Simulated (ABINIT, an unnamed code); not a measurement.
# Quasiparticle gap of NbAgO3 (Pm-3m) in ABINIT, part 2 of 3

Aim: the G0W0 gap of NbAgO3 (Pm-3m) on LDA, step by step.

ABINIT 10.8.3.22 (patched build); LDA and many-body steps on it, plane waves. Known limits of the many-body steps: not at the basis limit; d shell near the gap, gap tends to lie low; no spin-orbit coupling; coarse k mesh.

So far. Step 2 (Ground state): The gap is indirect, with the least direct gap 0.20 eV higher.

## 3. Bands along the symmetry lines

Level of this step: DFT, LDA, plane waves, norm-conserving pseudopotentials (ABINIT).

The cheap functional maps the bands first; the places of the edges decide which points the dearer methods must see.

File run.abi:

```
acell 3*1.0 Angstrom
rprim 
  4.023986000000 0.000000000000 0.000000000000
  0.000000000000 4.023986000000 0.000000000000
  0.000000000000 0.000000000000 4.023986000000
ntypat 3
znucl 41 47 8
natom 5
typat 1 2 3 3 3
xred 
  0.000000000000 0.000000000000 0.000000000000
  0.500000000000 0.500000000000 0.500000000000
  0.500000000000 0.000000000000 0.000000000000
  0.000000000000 0.500000000000 0.000000000000
  0.000000000000 0.000000000000 0.500000000000
pp_dirpath "pseudos"
pseudos "Nb.upf, Ag.upf, O.upf"
ecut 39
iscf -2
irdden 1
kptopt 0
nkpt 50
kpt 
  0.00000000 0.00000000 0.00000000
  0.00000000 0.06250000 0.00000000
  0.00000000 0.12500000 0.00000000
  0.00000000 0.18750000 0.00000000
  0.00000000 0.25000000 0.00000000
  0.00000000 0.31250000 0.00000000
  0.00000000 0.37500000 0.00000000
  0.00000000 0.43750000 0.00000000
  0.00000000 0.50000000 0.00000000
  0.06250000 0.50000000 0.00000000
  0.12500000 0.50000000 0.00000000
  0.18750000 0.50000000 0.00000000
  0.25000000 0.50000000 0.00000000
  0.31250000 0.50000000 0.00000000
  0.37500000 0.50000000 0.00000000
  0.43750000 0.50000000 0.00000000
  0.50000000 0.50000000 0.00000000
  0.43750000 0.43750000 0.00000000
  0.37500000 0.37500000 0.00000000
  0.31250000 0.31250000 0.00000000
  0.25000000 0.25000000 0.00000000
  0.18750000 0.18750000 0.00000000
  0.12500000 0.12500000 0.00000000
  0.06250000 0.06250000 0.00000000
  0.00000000 0.00000000 0.00000000
  0.06250000 0.06250000 0.06250000
  0.12500000 0.12500000 0.12500000
  0.18750000 0.18750000 0.18750000
  0.25000000 0.25000000 0.25000000
  0.31250000 0.31250000 0.31250000
  0.37500000 0.37500000 0.37500000
  0.43750000 0.43750000 0.43750000
  0.50000000 0.50000000 0.50000000
  0.43750000 0.50000000 0.43750000
  0.37500000 0.50000000 0.37500000
  0.31250000 0.50000000 0.31250000
  0.25000000 0.50000000 0.25000000
  0.18750000 0.50000000 0.18750000
  0.12500000 0.50000000 0.12500000
  0.06250000 0.50000000 0.06250000
  0.00000000 0.50000000 0.00000000
  0.50000000 0.50000000 0.50000000
  0.50000000 0.50000000 0.43750000
  0.50000000 0.50000000 0.37500000
  0.50000000 0.50000000 0.31250000
  0.50000000 0.50000000 0.25000000
  0.50000000 0.50000000 0.18750000
  0.50000000 0.50000000 0.12500000
  0.50000000 0.50000000 0.06250000
  0.50000000 0.50000000 0.00000000
istwfk *1
nband 32
nbdbuf 2
tolwfr 1e-08
nstep 40
prtwf 0
prtvol 0
indata_prefix "in"
outdata_prefix "out"
tmpdata_prefix "tmp"
```

Run with:

```sh
> abinit run.abi > log
```

Numbers of over 12 decimals in the logs are rounded to 6 here.

Output:

```text
.Version 10.8.3.22 of ABINIT. v10.8.2 released Aug 2026.

 Symmetries : space group Pm -3 m (#221); Bravais cP (primitive cubic)
[... echo of the input left out ...]
== DATASET  1 ==================================================================
-   mpi_nproc: 1, omp_nthreads: -1 (-1 if OMP is not activated)

--- !DatasetInfo
iteration_state: {dtset: 1, }
dimensions: {natom: 5, nkpt: 50, mband: 32, nsppol: 1, nspinor: 1, nspden: 1, mpw: 5148, }
cutoff_energies: {ecut:  39.0, pawecutdg:  -1.0, }
electrons: {nelect:   5.00000000E+01, charge:   0.00000000E+00, occopt:   1.00000000E+00, tsmear:   1.00000000E-02, }

 Real(R)+Recip(G) space primitive vectors, cartesian coordinates (Bohr,Bohr^-1):
 R(1)=  7.6042315  0.0000000  0.0000000  G(1)=  0.1315057  0.0000000  0.0000000
 R(2)=  0.0000000  7.6042315  0.0000000  G(2)=  0.0000000  0.1315057  0.0000000
 R(3)=  0.0000000  0.0000000  7.6042315  G(3)=  0.0000000  0.0000000  0.1315057
 Unit cell volume ucvol=  4.3970964E+02 bohr^3
 Angles (23,13,12)=  9.00000000E+01  9.00000000E+01  9.00000000E+01 degrees

 getcut: wavevector=  0.0000  0.0000  0.0000  ngfft=  45  45  45
         ecut(hartree)=     39.000   => boxcut(ratio)=   2.05826

--- Pseudopotential description ------------------------------------------------
- Nb Generated using ONCVPSP code by D. R. Hamann
- 41.00000  13.00000  180309                  znucl, zion, pspdat
12 -1012 2 -1 1640                            pspcod,pspxc,lmax,lloc,mmax
     nproj     2     2     2
  pspatm : epsatm=   15.61732872
         --- l  ekb(1:nproj) -->
             0   12.968753    1.356713
             1    7.783501    0.786085
             2    3.475994    1.080394
 pspatm: atomic psp has been read  and splines computed

- Ag Generated using ONCVPSP code by D. R. Hamann
- 47.00000  19.00000  180309                  znucl, zion, pspdat
12 -1012 2 -1 1484                            pspcod,pspxc,lmax,lloc,mmax
     nproj     2     2     2
  pspatm : epsatm=   27.75151743
         --- l  ekb(1:nproj) -->
[...]
pspatm: atomic psp has been read  and splines computed

- O Generated using ONCVPSP code by D. R. Hamann
-  8.00000   6.00000  201201                  znucl, zion, pspdat
12 -1012 2 -1 926                             pspcod,pspxc,lmax,lloc,mmax
     nproj     2     2     1
  pspatm : epsatm=    6.27558587
         --- l  ekb(1:nproj) -->
[...]
2   -1.033686
 pspatm: atomic psp has been read  and splines computed

--------------------------------------------------------------------------------

================================================================================
 prteigrs : about to open file out_EIG
 Non-SCF case, kpt    1 (  0.00000  0.00000  0.00000), residuals and eigenvalues=
  3.15E-09  8.75E-09  1.01E-09  1.73E-09  3.53E-09  1.18E-09  1.96E-09  4.37E-09
[...]
Non-SCF case, kpt   49 (  0.50000  0.50000  0.06250), residuals and eigenvalues=
[...]
5.0960E-01  5.0960E-01
 Non-SCF case, kpt   50 (  0.50000  0.50000  0.00000), residuals and eigenvalues=
[...]
1.4596E-01  1.5728E-01  1.6389E-01  1.6632E-01  1.9118E-01  1.9118E-01
  2.1416E-01  3.5370E-01  3.5370E-01  3.8152E-01  4.0688E-01  4.4597E-01
  5.0773E-01  5.0773E-01

--- !ResultsGS
iteration_state: {dtset: 1, }
comment   : Summary of ground state results
lattice_vectors:
- [  7.6042315,   0.0000000,   0.0000000, ]
- [  0.0000000,   7.6042315,   0.0000000, ]
- [  0.0000000,   0.0000000,   7.6042315, ]
lattice_lengths: [   7.60423,    7.60423,    7.60423, ]
lattice_angles: [ 90.000,  90.000,  90.000, ] # degrees, (23, 13, 12)
lattice_volume:   4.3970964E+02
convergence: {deltae:  0.000E+00, res2:  0.000E+00, residm:  9.967E-09, diffor:  0.000E+00, }
etotal    :  -2.66940810E+02
entropy   :   0.00000000E+00
fermie    :   2.14156995E-01
cartesian_stress_tensor: null
pressure_GPa: null
xred      :
- [  0.0000E+00,   0.0000E+00,   0.0000E+00, Nb]
- [  5.0000E-01,   5.0000E-01,   5.0000E-01, Ag]
- [  5.0000E-01,   0.0000E+00,   0.0000E+00,  O]
- [  0.0000E+00,   5.0000E-01,   0.0000E+00,  O]
- [  0.0000E+00,   0.0000E+00,   5.0000E-01,  O]
cartesian_forces: null
force_length_stats: {min: null, max: null, mean: null, }

 Integrated electronic density in atomic spheres:
 ------------------------------------------------
 Atom  Sphere_radius  Integrated_density
[...]
================================================================================

 ----iterations are completed or convergence reached----

 Mean square residual over all n,k,spin=   53.223E-10; max=  99.675E-10
 reduced coordinates (array xred) for    5 atoms
[...]
0.000000000000      0.500000000000      0.000000000000
       0.000000000000      0.000000000000      0.500000000000

 cartesian coordinates (angstrom) at end:
    1      0.000000     0.000000     0.000000
    2      2.011993     2.011993     2.011993
    3      2.011993     0.000000     0.000000
    4      0.000000     2.011993     0.000000
    5      0.000000     0.000000     2.011993
 length scales=  1.889726125908  1.889726125908  1.889726125908 bohr
              =  1.000000000000  1.000000000000  1.000000000000 angstroms
 prteigrs : about to open file out_EIG
 Eigenvalues (hartree) for nkpt=  50  k points:
 kpt#   1, nband= 32, wtk=  1.00000, kpt=  0.0000  0.0000  0.0000 (reduced coord)
[...]
kpt#   2, nband= 32, wtk=  1.00000, kpt=  0.0000  0.0625  0.0000 (reduced coord)
[...]
kpt#   3, nband= 32, wtk=  1.00000, kpt=  0.0000  0.1250  0.0000 (reduced coord)
[...]
kpt#  49, nband= 32, wtk=  1.00000, kpt=  0.5000  0.5000  0.0625 (reduced coord)
[...]
kpt#  50, nband= 32, wtk=  1.00000, kpt=  0.5000  0.5000  0.0000 (reduced coord)
[...]
0.13262    0.13262    0.14596    0.15728    0.16389    0.16632    0.19118    0.19118
   0.21416    0.35370    0.35370    0.38152    0.40688    0.44597    0.50773    0.50773

== END DATASET(S) ==============================================================
================================================================================

 -outvars: echo values of variables after computation  --------
            nband          32
             nkpt          50
          spgroup         221
 [... the other variables as echoed above ...]

 Calculation completed.
```

Numbers from this step:

| Property | Result |
| --- | --- |
| gap | 1.309 eV |
| k of the valence top | 0.5, 0.5, 0 |
| k of the conduction bottom | 0, 0.5, 0 |
| least direct gap | 1.513 eV |

The gap is 1.309 eV, as in the run before at this level.

The electronic bands at the labelled points (eV, zero at the top of the highest filled band):

| point | band 22 | band 23 | band 24 | band 25 | band 26 | band 27 | band 28 | band 29 |
| --- | --- | --- | --- | --- | --- | --- | --- | --- |
| Γ | -1.34 | -1.10 | -1.10 | -1.10 | 1.46 | 1.46 | 1.46 | 1.50 |
| X | -1.39 | -0.27 | -0.20 | -0.20 | 1.31 | 3.77 | 3.77 | 4.63 |
| M | -1.30 | -0.63 | -0.63 | 0.00 | 3.80 | 3.80 | 4.55 | 5.24 |
| Γ | -1.34 | -1.10 | -1.10 | -1.10 | 1.46 | 1.46 | 1.46 | 1.50 |
| R | -1.30 | -0.30 | -0.30 | -0.30 | 3.14 | 4.85 | 4.85 | 4.85 |
| X | -1.39 | -0.27 | -0.20 | -0.20 | 1.31 | 3.77 | 3.77 | 4.63 |
| jump to R | -1.30 | -0.30 | -0.30 | -0.30 | 3.14 | 4.85 | 4.85 | 4.85 |
| M | -1.30 | -0.63 | -0.63 | 0.00 | 3.80 | 3.80 | 4.55 | 5.24 |

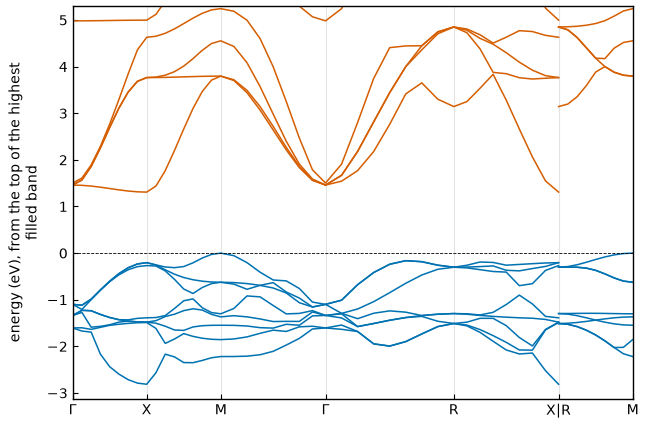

Electronic bands along the path; lines of filled and empty bands in two colours.

## 4. Empty states on the mesh, 2×2×2 mesh, 60 bands

The sums over transitions need many empty states on a uniform mesh; this step solves for them.

File run.abi:

```
acell 3*1.0 Angstrom
rprim 
  4.023986000000 0.000000000000 0.000000000000
  0.000000000000 4.023986000000 0.000000000000
  0.000000000000 0.000000000000 4.023986000000
ntypat 3
znucl 41 47 8
natom 5
typat 1 2 3 3 3
xred 
  0.000000000000 0.000000000000 0.000000000000
  0.500000000000 0.500000000000 0.500000000000
  0.500000000000 0.000000000000 0.000000000000
  0.000000000000 0.500000000000 0.000000000000
  0.000000000000 0.000000000000 0.500000000000
pp_dirpath "pseudos"
pseudos "Nb.upf, Ag.upf, O.upf"
ecut 39
ngkpt 2 2 2
nshiftk 1
shiftk 0 0 0
kptopt 1
chksymbreak 0
iscf -2
irdden 1
istwfk *1
nband 60
nbdbuf 4
tolwfr 1e-09
nstep 60
prtvol 0
indata_prefix "in"
outdata_prefix "out"
tmpdata_prefix "tmp"
```

Run with:

```sh
> abinit run.abi > log
```

Output:

```text
.Version 10.8.3.22 of ABINIT. v10.8.2 released Aug 2026.

 Symmetries : space group Pm -3 m (#221); Bravais cP (primitive cubic)
[... echo of the input left out ...]
== DATASET  1 ==================================================================
-   mpi_nproc: 1, omp_nthreads: -1 (-1 if OMP is not activated)

--- !DatasetInfo
iteration_state: {dtset: 1, }
dimensions: {natom: 5, nkpt: 4, mband: 60, nsppol: 1, nspinor: 1, nspden: 1, mpw: 5137, }
cutoff_energies: {ecut:  39.0, pawecutdg:  -1.0, }
electrons: {nelect:   5.00000000E+01, charge:   0.00000000E+00, occopt:   1.00000000E+00, tsmear:   1.00000000E-02, }

 Real(R)+Recip(G) space primitive vectors, cartesian coordinates (Bohr,Bohr^-1):
 R(1)=  7.6042315  0.0000000  0.0000000  G(1)=  0.1315057  0.0000000  0.0000000
 R(2)=  0.0000000  7.6042315  0.0000000  G(2)=  0.0000000  0.1315057  0.0000000
 R(3)=  0.0000000  0.0000000  7.6042315  G(3)=  0.0000000  0.0000000  0.1315057
 Unit cell volume ucvol=  4.3970964E+02 bohr^3
 Angles (23,13,12)=  9.00000000E+01  9.00000000E+01  9.00000000E+01 degrees

 getcut: wavevector=  0.0000  0.0000  0.0000  ngfft=  45  45  45
         ecut(hartree)=     39.000   => boxcut(ratio)=   2.05826

--- Pseudopotential description ------------------------------------------------
- Nb Generated using ONCVPSP code by D. R. Hamann
- 41.00000  13.00000  180309                  znucl, zion, pspdat
12 -1012 2 -1 1640                            pspcod,pspxc,lmax,lloc,mmax
     nproj     2     2     2
  pspatm : epsatm=   15.61732872
         --- l  ekb(1:nproj) -->
             0   12.968753    1.356713
             1    7.783501    0.786085
             2    3.475994    1.080394
 pspatm: atomic psp has been read  and splines computed

- Ag Generated using ONCVPSP code by D. R. Hamann
- 47.00000  19.00000  180309                  znucl, zion, pspdat
12 -1012 2 -1 1484                            pspcod,pspxc,lmax,lloc,mmax
     nproj     2     2     2
  pspatm : epsatm=   27.75151743
         --- l  ekb(1:nproj) -->
[...]
pspatm: atomic psp has been read  and splines computed

- O Generated using ONCVPSP code by D. R. Hamann
-  8.00000   6.00000  201201                  znucl, zion, pspdat
12 -1012 2 -1 926                             pspcod,pspxc,lmax,lloc,mmax
     nproj     2     2     1
  pspatm : epsatm=    6.27558587
         --- l  ekb(1:nproj) -->
[...]
2   -1.033686
 pspatm: atomic psp has been read  and splines computed

--------------------------------------------------------------------------------

================================================================================
 prteigrs : about to open file out_EIG
 Non-SCF case, kpt    1 (  0.00000  0.00000  0.00000), residuals and eigenvalues=
  6.43E-10  3.98E-10  3.31E-10  5.71E-10  9.65E-10  3.24E-10  4.26E-10  9.59E-10
  1.66E-10  1.59E-10  8.98E-10  3.27E-10  4.62E-10  9.69E-10  2.37E-10  2.86E-10
  1.75E-10  1.74E-10  3.29E-10  9.96E-11  1.57E-10  2.90E-10  1.62E-10  2.95E-10
[...]
3.92E-10  7.75E-10  6.04E-10  2.53E-04
 -3.0516E+00 -1.8106E+00 -1.7139E+00 -1.7139E+00 -1.7139E+00 -9.3303E-01
 -9.3303E-01 -9.3303E-01 -4.1798E-01 -3.9664E-01 -3.9664E-01  1.0770E-01
  1.0770E-01  1.0770E-01  1.5233E-01  1.5233E-01  1.5515E-01  1.5515E-01
[...]
1.1627E+00  1.1627E+00  1.1627E+00  1.3308E+00  1.3308E+00  1.3308E+00
  1.3842E+00  1.3842E+00  1.4085E+00  1.4085E+00  1.4085E+00  1.5202E+00
 prteigrs : prtvol=0 or 1, do not print more k-points.

--- !ResultsGS
iteration_state: {dtset: 1, }
comment   : Summary of ground state results
lattice_vectors:
- [  7.6042315,   0.0000000,   0.0000000, ]
- [  0.0000000,   7.6042315,   0.0000000, ]
- [  0.0000000,   0.0000000,   7.6042315, ]
lattice_lengths: [   7.60423,    7.60423,    7.60423, ]
lattice_angles: [ 90.000,  90.000,  90.000, ] # degrees, (23, 13, 12)
lattice_volume:   4.3970964E+02
convergence: {deltae:  0.000E+00, res2:  0.000E+00, residm:  9.848E-10, diffor:  0.000E+00, }
etotal    :  -2.66940810E+02
entropy   :   0.00000000E+00
fermie    :   2.14156995E-01
cartesian_stress_tensor: null
pressure_GPa: null
xred      :
- [  0.0000E+00,   0.0000E+00,   0.0000E+00, Nb]
- [  5.0000E-01,   5.0000E-01,   5.0000E-01, Ag]
- [  5.0000E-01,   0.0000E+00,   0.0000E+00,  O]
- [  0.0000E+00,   5.0000E-01,   0.0000E+00,  O]
- [  0.0000E+00,   0.0000E+00,   5.0000E-01,  O]
cartesian_forces: null
force_length_stats: {min: null, max: null, mean: null, }

 Integrated electronic density in atomic spheres:
 ------------------------------------------------
 Atom  Sphere_radius  Integrated_density
[...]
================================================================================

 ----iterations are completed or convergence reached----

 Mean square residual over all n,k,spin=   44.643E-11; max=  98.485E-11
 reduced coordinates (array xred) for    5 atoms
[...]
0.000000000000      0.500000000000      0.000000000000
       0.000000000000      0.000000000000      0.500000000000

 cartesian coordinates (angstrom) at end:
    1      0.000000     0.000000     0.000000
    2      2.011993     2.011993     2.011993
    3      2.011993     0.000000     0.000000
    4      0.000000     2.011993     0.000000
    5      0.000000     0.000000     2.011993
 length scales=  1.889726125908  1.889726125908  1.889726125908 bohr
              =  1.000000000000  1.000000000000  1.000000000000 angstroms
 prteigrs : about to open file out_EIG
 Eigenvalues (hartree) for nkpt=   4  k points:
 kpt#   1, nband= 60, wtk=  0.12500, kpt=  0.0000  0.0000  0.0000 (reduced coord)
[...]
0.94351    0.96963    0.96963    0.96963    1.01035    1.01035    1.01035    1.07929
   1.16266    1.16266    1.16266    1.33076    1.33076    1.33076    1.38421    1.38421
   1.40846    1.40846    1.40846    1.52022
 prteigrs : prtvol=0 or 1, do not print more k-points.

== END DATASET(S) ==============================================================
================================================================================

 -outvars: echo values of variables after computation  --------
            nband          60
             nkpt           4
          spgroup         221
 [... the other variables as echoed above ...]

 Calculation completed.
```

This step gave:

```yaml
gap: 1.309 eV
k_of_the_valence_top: 0.5, 0.5, 0
k_of_the_conduction_bottom: 0.5, 0, 0
least_direct_gap: 1.513 eV
k_points_computed: 4
lowest_point_of_the_top_converged_band_above_the_valence_top: 30.48 eV
```

On this mesh the gap is 1.309 eV.

## 5. Screening, 2×2×2 mesh, 56 bands, screening to 98 eV

The RPA dielectric matrix is built and inverted for each q.

This step: RPA screening on LDA, plane waves, norm-conserving pseudopotentials.

Edit run.abi of step 4 so:

```diff
@@ -23,10 +23,11 @@
 chksymbreak 0
-iscf -2
-irdden 1
 istwfk *1
-nband 60
-nbdbuf 4
-tolwfr 1e-09
-nstep 60
-prtvol 0
+occopt 1
+irdwfk 1
+optdriver 3
+nband 56
+ecuteps 3.6
+inclvkb 2
+awtr 1
+symchi 1
 indata_prefix "in"
```

Run with:

```sh
> abinit run.abi > log
```

Output:

```text
.Version 10.8.3.22 of ABINIT. v10.8.2 released Aug 2026.

 Symmetries : space group Pm -3 m (#221); Bravais cP (primitive cubic)
[... echo of the input left out ...]
== DATASET  1 ==================================================================
-   mpi_nproc: 1, omp_nthreads: -1 (-1 if OMP is not activated)

--- !DatasetInfo
iteration_state: {dtset: 1, }
dimensions: {natom: 5, nkpt: 4, mband: 56, nsppol: 1, nspinor: 1, nspden: 1, mpw: 5137, }
cutoff_energies: {ecut:  39.0, pawecutdg:  -1.0, }
electrons: {nelect:   5.00000000E+01, charge:   0.00000000E+00, occopt:   1.00000000E+00, tsmear:   1.00000000E-02, }

 SCREENING: Calculation of the susceptibility and dielectric matrices

 Based on a program developped by R.W. Godby, V. Olevano, G. Onida, and L. Reining.
 Incorporated in ABINIT by V. Olevano, G.-M. Rignanese, and M. Torrent.
.Using double precision arithmetic ; gwpc =  8

[... cell and pseudopotentials left out ...]
--------------------------------------------------------------------------------

 ==== K-mesh for the wavefunctions ====
 Number of points in the irreducible wedge :     4
[... list of points left out ...]
 Together with 48 symmetry operations and time-reversal symmetry
 yields     8 points in the full Brillouin Zone.

 ==== Q-mesh for the screening function ====
 Number of points in the irreducible wedge :     4
[... list of points left out ...]
 Together with 48 symmetry operations and time-reversal symmetry
 yields     8 points in the full Brillouin Zone.

 setmesh: FFT mesh size selected  =    27x   27x   27
          total number of points  =        19683

 vcoul_init : cutoff-mode = AUXILIARY_FUNCTION
 q-points for optical limit:   1
     1)      0.000010    0.000020    0.000030

- screening: taking advantage of time-reversal symmetry
- Maximum band index for partially occupied states nbvw = 25
- Remaining bands to be divided among processors   nbcw = 31
- Number of bands treated by each node ~31

 Number of electrons calculated from density =   50.0000; Expected =   50.0000
 average of density, n =  0.113711
 r_s =    1.2805
 omega_plasma =   32.5280 [eV]

 calculating chi0 at frequencies [eV] :
  1    0.000000E+00    0.000000E+00
  2    0.000000E+00    3.252802E+01

--------------------------------------------------------------------------------
  q-point number  1        q = ( 0.000000, 0.000000, 0.000000) [r.l.u.]
--------------------------------------------------------------------------------
[... chi0 elements left out ...]
 For q-point:  0.000010 0.000020 0.000030
  dielectric constant =  18.3683
  dielectric constant without local fields =  19.1737

  Average fulfillment of the sum rule on Im[epsilon] for q-point    1 :     27.37  [%]
[... wings left out ...]
  q-point number  2        q = ( 0.500000, 0.000000, 0.000000) [r.l.u.]
--------------------------------------------------------------------------------
[... chi0 elements left out ...]
  Average fulfillment of the sum rule on Im[epsilon] for q-point    2 :     37.51  [%]

 [... 2 further q-points ...]
```

Numbers from this step:

```
ε∞ with local fields, on this mesh, along the program's q direction : 18.37
the same without local fields                                       : 19.17
plasma frequency                                                    : 32.53 eV
plane waves in the screening matrix                                 : 147
```

Local fields lower ε∞ by 4 %. On a Γ-centred mesh this coarse the value itself is usually too large, while a short band sum pulls it down.

(Part 2 of 3 ends here.)

[Paths, hosts, dates, memory and timing lines, banners, echoed tables and standing remarks are left out of the program output.]

[Logs are printed without paths, hosts, clocks, repeated set-up lines and the standing remarks that a program may print on its own settings, such as how far it seeks lower states.]

[Runs of the session that timed out or met a known fault of the program may be left out.]

[Hosts, paths, dates, database ids (printed as entryN), source tags and the programs' standing remarks are cut or masked in the printed files.]

[G0W0 gaps are taken among the corrected bands and points alone; a level outside them can change the order at an edge.]

[Where the unnamed code stands beside ABINIT at settings called matched, ABINIT's density can come from a denser mesh and the files from another edition; pairs whose starting gaps differed by over 0.03 eV were left out, so agreement reads better than it is.]
